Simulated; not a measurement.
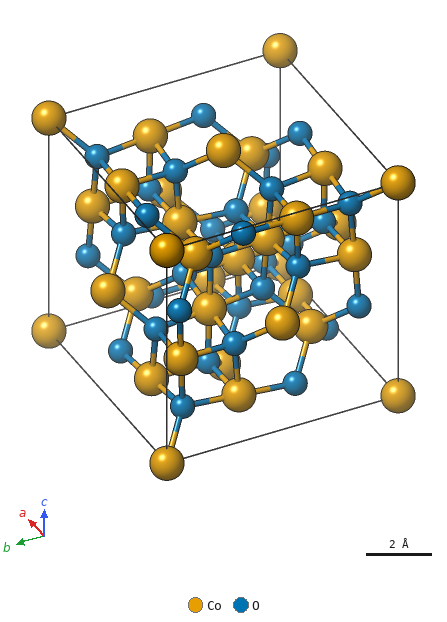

*The input geometry (ball-and-stick view of the cell 4 times as large as that of the calculation, set on its symmetry axes, seen at an oblique angle).*

Near neighbours in the crystal (not all of them lie inside the picture): Co has 6 O at 1.92 Å; Co has 4 O at 1.93 Å; O has 4 Co at 1.92 to 1.93 Å.

# Geometry relaxation of Co3O4 (part 1 of 3)

- system: Co3O4 (Fd-3m, 14 atoms in the cell)
- method: DFT PBE, scalar-relativistic, plane waves, PAW, spin-polarised

The structure derives from an entry of the Crystallography Open Database. Figures and captions count atoms from 1; the log counts them from 0 in places.

### Output
```
Warning: where an SCF of this run starts from atoms to list the orders of its open shells, Co (sites 0, 1, 2, 3, 4, 5, from 0) starts with 3.00 μB on its 3d shell, in the place of the 4.00 μB that the deck gives it: its open shells can hold no more by Hund's first rule. To start from spheres of the given moment, type scf.initial_density.shell_occupations: []
Engine: dft, x86_64-unknown-linux-gnu
Pseudopotentials: kind: paw
Pseudopotential: Co, paw, valence charge 17, recommended cutoff 420 eV (normal), Co.paw
Pseudopotential: O, paw, valence charge 6, recommended cutoff 420 eV (normal), O.paw
Functional definition: PBE
  parameter kappa = 0.804
  parameter beta = 0.06672455060314922
  exchange = pbe_x(kappa = kappa, mu = beta*pi^2/3)
  correlation = pbe_c(beta = beta)
Crystal: 14 atoms, lattice volume = 131.145 Å³
Basis set: ecut = 420 eV, 2637 PW (Γ), exchange–correlation on 80×80×80 points (8 copies of the dense FFT grid, shifted against one another)
Bands: 105, of which v1, the nominal top of the filled ones, is band 75 counted from 1 (74 counted from 0)
Symmetry: 48 space group operations
Space group: Fd-3m (ITA 227), of the structure as read, at distance tolerance 5.1e-5 Å
Magnetic group: BNS 227.128 (UNI 1630), of the structure as read, at distance tolerance 5.1e-5 Å
k-points: 29 of 512
Non-local potential: Co, projectors of the file, l = 0: 3, l = 1: 2, l = 2: 3, l = 3: 1
Non-local potential: O, projectors of the file, l = 0: 2, l = 1: 2, l = 2: 1
PAW form: soft (Blöchl's): semilocal exchange-correlation on the pseudo side does not see the compensation charge
PAW one-centre angular grid: Co, 590 points (default); XC on 64 Gauss nodes
PAW one-centre angular grid: O, 110 points (default); XC on 64 Gauss nodes
Initial density: superposition of atomic densities (chi_scale 0.1, normalization cell, long waves kept (reshape's long-wave potential 0.03 eV rms))
Starting moments: Σ|m| = 24 μB on 6 of 14 sites
Initial wavefunctions: pseudopotential atomic-orbital guess
Functional: x = pbe(κ = 0.804, μ = 0.2195149727645171), c = pbe(β = 0.06672455060314922)
SCF iter   1: F=—  HF=-35280.261155 eV  |F-HF|=—  |Δ(HF+E_count)|=         —  Δρ=8.71e-2 (↑4.99e-2 ↓8.71e-2)  dr2=1.51e1  dr2_m=1.07e0  M=16.180 μB ∫|m|=16.180 μB  β_m=0.30  ethr=3.10e-3  ⟨swp⟩=6.1  Hψ=21456  notcnv=0  defer=6
Mixer restart at iter 1: flushing history
preconditioner: auto → Kerker (q_TF=auto, 2.790 Å⁻¹)  [metal: Δε(μ)=0.002 eV  Ē_g=13.829 eV  σ=0.050 eV  W_gap=0.03  n_scr=58 (ndim 8)  ℏωp=32.7 eV  f_vac=0.000  D(μ)=26.58/eV (n_scr^D=530)]
spin=Collinear: Kerker preconditioning applied to the charge; magnetization (m = ρ↑ − ρ↓) channel mixes plain (no charge-response kernel on spin).
SCF iter   2: F=—  HF=-35282.919603 eV  |F-HF|=—  |Δ(HF+E_count)|=    2.66e0  Δρ=5.47e-2 (↑2.42e-2 ↓5.47e-2)  dr2=4.33e0  dr2_m=8.75e-1  M=15.952 μB ∫|m|=15.953 μB  β_m=0.45  ethr=3.10e-3  ⟨swp⟩=2.5  Hψ=12014  notcnv=0  defer=944
SCF iter   3: F=—  HF=-35285.530019 eV  |F-HF|=—  |Δ(HF+E_count)|=    2.61e0  Δρ=4.67e-2 (↑3.11e-2 ↓4.67e-2)  dr2=1.64e0  dr2_m=1.48e0  M=14.327 μB ∫|m|=14.339 μB  β_m=0.72  ethr=2.89e-3  ⟨swp⟩=2.1  Hψ=8923  notcnv=0  defer=929
SCF iter   4: F=—  HF=-35286.785906 eV  |F-HF|=—  |Δ(HF+E_count)|=    1.26e0  Δρ=5.07e-2 (↑4.16e-2 ↓5.07e-2)  dr2=7.81e-1  dr2_m=2.42e0  M=11.926 μB ∫|m|=11.996 μB  β_m=0.86  ethr=1.09e-3  ⟨swp⟩=2.0  Hψ=8019  notcnv=0  defer=929
SCF iter   5: F=—  HF=-35287.476341 eV  |F-HF|=—  |Δ(HF+E_count)|=   6.90e-1  Δρ=5.55e-2 (↑5.55e-2 ↓5.10e-2)  dr2=7.32e-1  dr2_m=3.11e0  M=9.952 μB ∫|m|=10.118 μB  β_m=0.35  ethr=5.21e-4  ⟨swp⟩=2.0  Hψ=8752  notcnv=0  defer=965
SCF iter   6: F=-35288.683774 eV  HF=-35288.360288 eV  |F-HF|=3.23e-1  |Δ(HF+E_count)|=   8.84e-1  Δρ=6.32e-2 (↑4.76e-2 ↓6.32e-2)  dr2=1.13e0  dr2_m=3.43e0  M=7.872 μB ∫|m|=8.315 μB  β_m=0.28  ethr=4.88e-4  ⟨swp⟩=2.5  Hψ=11461  notcnv=0  defer=965
SCF iter   7: F=-35290.725044 eV  HF=-35291.775085 eV  |F-HF|=1.05e0  |Δ(HF+E_count)|=         —  Δρ=8.30e-2 (↑8.24e-2 ↓8.30e-2)  dr2=2.47e-1  dr2_m=8.06e0  M=6.000 μB ∫|m|=6.060 μB  β_m=1.00  ethr=4.88e-4  ⟨swp⟩=2.0  Hψ=7646  notcnv=0  defer=974
Mixer restart at iter 7: flushing history
SCF iter   8: F=—  HF=-35290.876232 eV  |F-HF|=—  |Δ(HF+E_count)|=   8.99e-1  Δρ=7.70e-3 (↑7.70e-3 ↓7.04e-3)  dr2=1.15e-1  dr2_m=3.96e-2  M=6.000 μB ∫|m|=6.044 μB  β_m=0.93  ethr=3.33e-5  ⟨swp⟩=3.0  Hψ=11807  notcnv=0  defer=974
SCF iter   9: F=—  HF=-35290.887345 eV  |F-HF|=—  |Δ(HF+E_count)|=   1.11e-2  Δρ=1.12e-2 (↑7.50e-3 ↓1.12e-2)  dr2=3.38e-1  dr2_m=1.50e-2  M=6.000 μB ∫|m|=6.055 μB  β_m=0.82  ethr=3.33e-5  ⟨swp⟩=2.5  Hψ=12279  notcnv=0  defer=973
SCF iter  10: F=—  HF=-35290.846316 eV  |F-HF|=—  |Δ(HF+E_count)|=   4.10e-2  Δρ=4.18e-3 (↑4.18e-3 ↓3.79e-3)  dr2=4.24e-2  dr2_m=1.17e-3  M=6.000 μB ∫|m|=6.049 μB  β_m=0.76  ethr=3.33e-5  ⟨swp⟩=2.5  Hψ=11317  notcnv=0  defer=973
SCF iter  11: F=—  HF=-35290.840078 eV  |F-HF|=—  |Δ(HF+E_count)|=   6.24e-3  Δρ=2.59e-3 (↑1.11e-3 ↓2.59e-3)  dr2=1.16e-2  dr2_m=9.76e-4  M=6.000 μB ∫|m|=6.051 μB  β_m=0.88  ethr=2.83e-5  ⟨swp⟩=2.4  Hψ=10595  notcnv=0  defer=968
SCF iter  12: F=—  HF=-35290.842028 eV  |F-HF|=—  |Δ(HF+E_count)|=   1.95e-3  Δρ=2.75e-3 (↑1.64e-3 ↓2.75e-3)  dr2=1.54e-2  dr2_m=6.12e-4  M=6.000 μB ∫|m|=6.052 μB  β_m=0.91  ethr=7.70e-6  ⟨swp⟩=2.8  Hψ=10570  notcnv=0  defer=968
SCF iter  13: F=—  HF=-35290.842239 eV  |F-HF|=—  |Δ(HF+E_count)|=   2.11e-4  Δρ=1.11e-3 (↑8.01e-4 ↓1.11e-3)  dr2=2.66e-3  dr2_m=1.20e-4  M=6.000 μB ∫|m|=6.053 μB  β_m=0.77  ethr=7.70e-6  ⟨swp⟩=2.0  Hψ=11020  notcnv=0  defer=968
SCF iter  14: F=—  HF=-35290.841880 eV  |F-HF|=—  |Δ(HF+E_count)|=   3.59e-4  Δρ=4.74e-4 (↑2.15e-4 ↓4.74e-4)  dr2=4.32e-4  dr2_m=2.79e-5  M=6.000 μB ∫|m|=6.054 μB  β_m=0.89  ethr=1.77e-6  ⟨swp⟩=3.0  Hψ=10370  notcnv=0  defer=968
SCF iter  15: F=—  HF=-35290.842018 eV  |F-HF|=—  |Δ(HF+E_count)|=   1.38e-4  Δρ=2.54e-4 (↑1.53e-4 ↓2.54e-4)  dr2=1.86e-4  dr2_m=5.01e-6  M=6.000 μB ∫|m|=6.054 μB  β_m=0.94  ethr=2.88e-7  ⟨swp⟩=1.3  Hψ=7338  notcnv=0  defer=968
SCF iter  16: F=—  HF=-35290.842019 eV  |F-HF|=—  |Δ(HF+E_count)|=   1.41e-6  Δρ=2.33e-5 (↑2.33e-5 ↓1.65e-5)  dr2=1.29e-6  dr2_m=6.43e-8  M=6.000 μB ∫|m|=6.054 μB  β_m=0.97  ethr=1.24e-7  ⟨swp⟩=2.3  Hψ=9261  notcnv=0  defer=968
SCF iter  17: F=—  HF=-35290.842020 eV  |F-HF|=—  |Δ(HF+E_count)|=   4.54e-7  Δρ=7.88e-6 (↑7.54e-6 ↓7.88e-6)  dr2=2.39e-7  dr2_m=1.11e-8  M=6.000 μB ∫|m|=6.054 μB  β_m=0.99  ethr=8.57e-10  ⟨swp⟩=2.0  Hψ=9733  notcnv=0  defer=968
SCF iter  18: F=—  HF=-35290.842020 eV  |F-HF|=—  |Δ(HF+E_count)|=   2.06e-8  Δρ=2.86e-6 (↑2.26e-6 ↓2.86e-6)  dr2=2.02e-8  dr2_m=7.48e-10  M=6.000 μB ∫|m|=6.054 μB  β_m=0.99  ethr=1.59e-10  ⟨swp⟩=2.1  Hψ=8576  notcnv=0  defer=968
SCF iter  19: F=-35290.842020 eV  HF=-35290.842020 eV  |F-HF|=3.99e-9  |Δ(HF+E_count)|=   1.29e-9  Δρ=1.57e-6 (↑6.38e-7 ↓1.57e-6)  dr2=4.69e-9  dr2_m=3.58e-10  M=6.000 μB ∫|m|=6.054 μB  ethr=1.35e-11  ⟨swp⟩=8.6  Hψ=25930  notcnv=0
at 2 of the mixer's solves, the last at iteration 6, it left a direction of its history that read negative out of its fit and stepped the other way along it
SCF 1 converged in 19 iterations: F = -35290.842020 eV  dr2 = 4.69e-9
  greatest PAW one-centre occupation: 1.003 electrons in one spin orbital (limit 2), on the Co atom at site 5 (counted from 0), in its partial waves of l = 1
relax step   1: F+E_penalty+E_count = -35290.84201975 eV  Δ(F+E_penalty+E_count) = +0.000e0 eV  max|allowed force component| = 7.124e-2 eV/Å  Δτ_max = 0.0000 Å  P = +3.250 GPa  Ω = 131.145 Å³  (19 SCF iters, dr2 threshold 1.00e-7 eV, accepted)
Crystal: 14 atoms, lattice volume = 132.010 Å³
Initial density: handed on by an earlier stage of this run
Starting moments: Σ|m| = 24 μB on 6 of 14 sites; this step starts from the density that it was given
Initial wavefunctions: those handed on with the density
iter 1 solved again at ethr=2.38e-6 eV; its pass at ethr=3.10e-3 eV (dr2=3.56e-3 eV) is discarded
SCF iter   1: F=—  HF=-35290.849767 eV  |F-HF|=—  |Δ(HF+E_count)|=         —  Δρ=1.89e-3 (↑1.89e-3 ↓1.22e-3)  dr2=3.74e-3  dr2_m=1.82e-3  M=6.000 μB ∫|m|=6.057 μB  β_m=0.65  ethr=2.38e-6  ⟨swp⟩=2.0  Hψ=23991  notcnv=0
preconditioner: auto → Resta (q_TF=auto, 2.787 Å⁻¹)  ε∞=6.7  [insulator: Δε(μ)=0.362 eV  Ē_g=13.718 eV  σ=0.050 eV  W_gap=1.00  n_scr=58 (ndim 8)  ℏωp=32.6 eV  f_vac=0.040  D(μ)=0.00/eV (n_scr^D=0)  ε∞_Penn≈6.7]
spin=Collinear: Resta preconditioning applied to the charge; magnetization (m = ρ↑ − ρ↓) channel mixes plain (no charge-response kernel on spin).
SCF iter   2: F=—  HF=-35290.849073 eV  |F-HF|=—  |Δ(HF+E_count)|=   6.94e-4  Δρ=9.41e-4 (↑6.24e-4 ↓9.41e-4)  dr2=1.20e-3  dr2_m=2.46e-4  M=6.000 μB ∫|m|=6.057 μB  β_m=0.42  ethr=2.38e-6  ⟨swp⟩=2.0  Hψ=9817  notcnv=0
SCF iter   3: F=—  HF=-35290.849789 eV  |F-HF|=—  |Δ(HF+E_count)|=   7.16e-4  Δρ=4.94e-4 (↑3.32e-4 ↓4.94e-4)  dr2=1.36e-4  dr2_m=1.72e-4  M=6.000 μB ∫|m|=6.057 μB  β_m=0.67  ethr=7.97e-7  ⟨swp⟩=2.6  Hψ=9322  notcnv=0
SCF iter   4: F=—  HF=-35290.850841 eV  |F-HF|=—  |Δ(HF+E_count)|=   1.05e-3  Δρ=2.90e-4 (↑2.19e-4 ↓2.90e-4)  dr2=2.84e-4  dr2_m=6.74e-6  M=6.000 μB ∫|m|=6.056 μB  β_m=0.82  ethr=9.04e-8  ⟨swp⟩=2.1  Hψ=9082  notcnv=0
SCF iter   5: F=—  HF=-35290.851051 eV  |F-HF|=—  |Δ(HF+E_count)|=   2.10e-4  Δρ=9.98e-5 (↑6.83e-5 ↓9.98e-5)  dr2=4.74e-5  dr2_m=7.47e-7  M=6.000 μB ∫|m|=6.056 μB  β_m=0.91  ethr=9.04e-8  ⟨swp⟩=2.0  Hψ=10380  notcnv=0
SCF iter   6: F=—  HF=-35290.851059 eV  |F-HF|=—  |Δ(HF+E_count)|=   8.67e-6  Δρ=4.30e-5 (↑4.30e-5 ↓3.53e-5)  dr2=5.92e-6  dr2_m=7.32e-8  M=6.000 μB ∫|m|=6.056 μB  β_m=0.96  ethr=3.16e-8  ⟨swp⟩=2.1  Hψ=8733  notcnv=0
SCF iter   7: F=—  HF=-35290.851061 eV  |F-HF|=—  |Δ(HF+E_count)|=   1.83e-6  Δρ=4.74e-5 (↑4.74e-5 ↓4.19e-5)  dr2=5.19e-6  dr2_m=1.97e-8  M=6.000 μB ∫|m|=6.056 μB  β_m=0.72  ethr=3.95e-9  ⟨swp⟩=2.0  Hψ=10318  notcnv=0
SCF iter   8: F=—  HF=-35290.851060 eV  |F-HF|=—  |Δ(HF+E_count)|=   1.22e-6  Δρ=1.74e-5 (↑6.39e-6 ↓1.74e-5)  dr2=5.32e-7  dr2_m=4.83e-8  M=6.000 μB ∫|m|=6.056 μB  β_m=0.86  ethr=3.46e-9  ⟨swp⟩=2.0  Hψ=10306  notcnv=0
SCF iter   9: F=—  HF=-35290.851060 eV  |F-HF|=—  |Δ(HF+E_count)|=   1.11e-7  Δρ=1.07e-5 (↑8.69e-6 ↓1.07e-5)  dr2=4.04e-7  dr2_m=3.19e-9  M=6.000 μB ∫|m|=6.056 μB  β_m=0.93  ethr=3.55e-10  ⟨swp⟩=2.0  Hψ=10324  notcnv=0
SCF iter  10: F=-35290.851060 eV  HF=-35290.851060 eV  |F-HF|=4.09e-7  |Δ(HF+E_count)|=   3.50e-7  Δρ=1.09e-5 (↑1.02e-5 ↓1.09e-5)  dr2=4.67e-7  dr2_m=5.73e-10  M=6.000 μB ∫|m|=6.056 μB  ethr=2.69e-10  ⟨swp⟩=2.0  Hψ=16912  notcnv=0
SCF 2 converged in 10 iterations: F = -35290.851060 eV  dr2 = 4.67e-7
[... from here on the iterations of each SCF are left out, up to the last one ...]
relax step   2: F+E_penalty+E_count = -35290.85105983 eV  Δ(F+E_penalty+E_count) = -9.040e-3 eV  max|allowed force component| = 4.173e-2 eV/Å  Δτ_max = 0.0008 Å  P = +1.638 GPa  Ω = 132.010 Å³  energy of the carried Pulay correction = -4.714e-3 eV  (10 SCF iters, dr2 threshold 1.40e-6 eV, accepted)
Crystal: 14 atoms, lattice volume = 132.886 Å³
preconditioner: auto → Resta (q_TF=auto, 2.784 Å⁻¹)  ε∞=6.7  [insulator: Δε(μ)=0.360 eV  Ē_g=13.656 eV  σ=0.050 eV  W_gap=1.00  n_scr=58 (ndim 8)  ℏωp=32.5 eV  f_vac=0.042  D(μ)=0.00/eV (n_scr^D=0)  ε∞_Penn≈6.7]
spin=Collinear: Resta preconditioning applied to the charge; magnetization (m = ρ↑ − ρ↓) channel mixes plain (no charge-response kernel on spin).
SCF 3 converged in 10 iterations: F = -35290.851271 eV  dr2 = 7.97e-7
relax step   3: F+E_penalty+E_count = -35290.85127123 eV  Δ(F+E_penalty+E_count) = -2.114e-4 eV  max|allowed force component| = 4.364e-3 eV/Å  Δτ_max = 0.0014 Å  P = +0.026 GPa  Ω = 132.886 Å³  energy of the carried Pulay correction = -9.461e-3 eV  (10 SCF iters, dr2 threshold 1.40e-6 eV, accepted)
Initial wavefunctions: pseudopotential atomic-orbital guess (no wavefunctions were taken with the density)
preconditioner: auto → Resta (q_TF=auto, 2.784 Å⁻¹)  ε∞=6.7  [insulator: Δε(μ)=0.365 eV  Ē_g=13.654 eV  σ=0.050 eV  W_gap=1.00  n_scr=58 (ndim 8)  ℏωp=32.5 eV  f_vac=0.040  D(μ)=0.00/eV (n_scr^D=0)  ε∞_Penn≈6.7]
spin=Collinear: Resta preconditioning applied to the charge; magnetization (m = ρ↑ − ρ↓) channel mixes plain (no charge-response kernel on spin).
SCF 4 converged in 11 iterations: F = -35290.861675 eV  dr2 = 4.69e-11
relax step   4: F+E_penalty+E_count = -35290.86167480 eV  Δ(F+E_penalty+E_count) = -1.040e-2 eV  max|allowed force component| = 4.040e-3 eV/Å  Δτ_max = 0.0000 Å  P = +0.150 GPa  Ω = 132.886 Å³  stress off target by 1.50e-1 GPa  SCF on the basis re-selected at this cell (its energy is not comparable with the rows above)  (11 SCF iters)
basis re-selected at this cell: Δ(F+E_penalty+E_count) = -1.040e-2 eV, ΔP = +0.124 GPa vs the last step (what re-selecting the basis moved, of the pressure what is left beyond the Pulay correction that the steps carried, after the strain that the cell walked since its last selection, with what the two solves' SCF thresholds leave and, on support functions, any second-order correction that the steps lacked; it is no measure of the basis error at this ecutwfc). This SCF's stress stands 1.50e-1 GPa from its target on what of the cell is left free (relax.cell.stress_tol is 4.00e-2 GPa) and its largest allowed force component is 4.04e-3 eV/Å (relax.f_tol is 1.00e-2 eV/Å): not within both, so this SCF does not close the relaxation
Crystal: 14 atoms, lattice volume = 132.968 Å³
preconditioner: auto → Resta (q_TF=auto, 2.784 Å⁻¹)  ε∞=6.7  [insulator: Δε(μ)=0.364 eV  Ē_g=13.648 eV  σ=0.050 eV  W_gap=1.00  n_scr=58 (ndim 8)  ℏωp=32.5 eV  f_vac=0.039  D(μ)=0.00/eV (n_scr^D=0)  ε∞_Penn≈6.7]
spin=Collinear: Resta preconditioning applied to the charge; magnetization (m = ρ↑ − ρ↓) channel mixes plain (no charge-response kernel on spin).
SCF 5 converged in 10 iterations: F = -35290.861283 eV  dr2 = 7.51e-9
```

Time and hardware: the PBE cell relaxation behind this (14 atoms in its input) took 5.7 min on 2 threads of Intel Xeon at 2.7 GHz, with a peak memory of 0.96 GiB. Launch command: `dft run input.yaml --threads 2 --pin off --max-ram 5120MiB --backend cpu --events-out ev --progress --plain --runs-dir out`. The host was shared, and the program was a development build.
